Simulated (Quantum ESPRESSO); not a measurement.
# Pd: phonon dispersion

Palladium (Pd) in the cubic space group Fm3̄m, a = 3.837 Å. The plot shows phonons computed with LDA in Quantum ESPRESSO by linear response on a 4 × 4 × 4 mesh of wavevectors (a plane-wave cutoff of 1116 eV and 16 × 16 × 16 k-points), at the computed lattice constants. The density of states beside it is slightly smoothed.

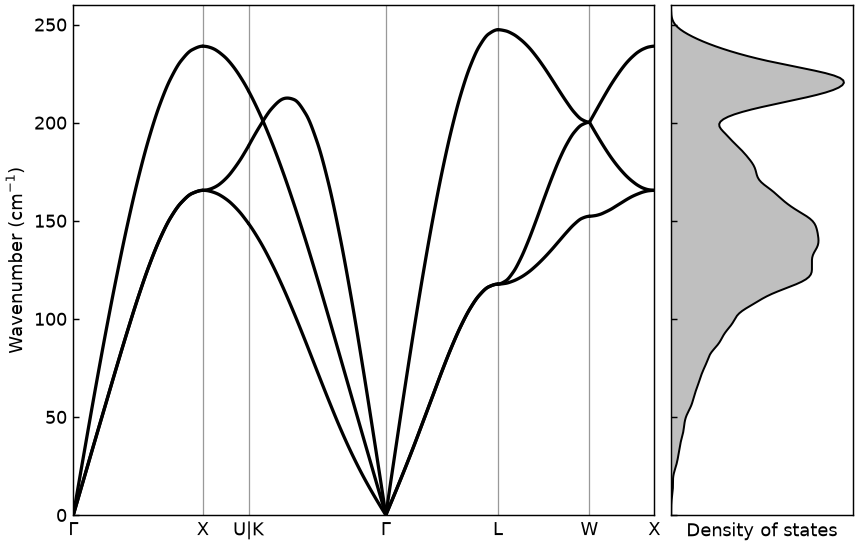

The top of the dispersion is 247 cm⁻¹, reached at L. Half of the modes lie below 153 cm⁻¹. Along Γ–X, for example, the two lowest branches coincide: they are the transverse acoustic pair, which reaches 166 cm⁻¹ at X. With these modes the heat capacity at 300 K is 95 % of the Dulong–Petit value.

Measured cost of this study's runs, whether or not they are used above (LDA, Pd, 1 atom, k-mesh 16×16×16, cutoff 82 Ry, q-mesh 4×4×4), on shared hosts:

| program | run | hardware | wall time |
| --- | --- | --- | --- |
| Quantum ESPRESSO's ph.x | phonons by linear response | 4 MPI ranks of Arm Neoverse V2 | 54 min |
| Quantum ESPRESSO's matdyn.x | phonon dispersion | 1 thread of Arm Neoverse V2 | 0.47 s |

Each time is that of one step. Some steps read the files of earlier runs, which need not all be listed here.

[This study's Quantum ESPRESSO runs used version 7.5.]
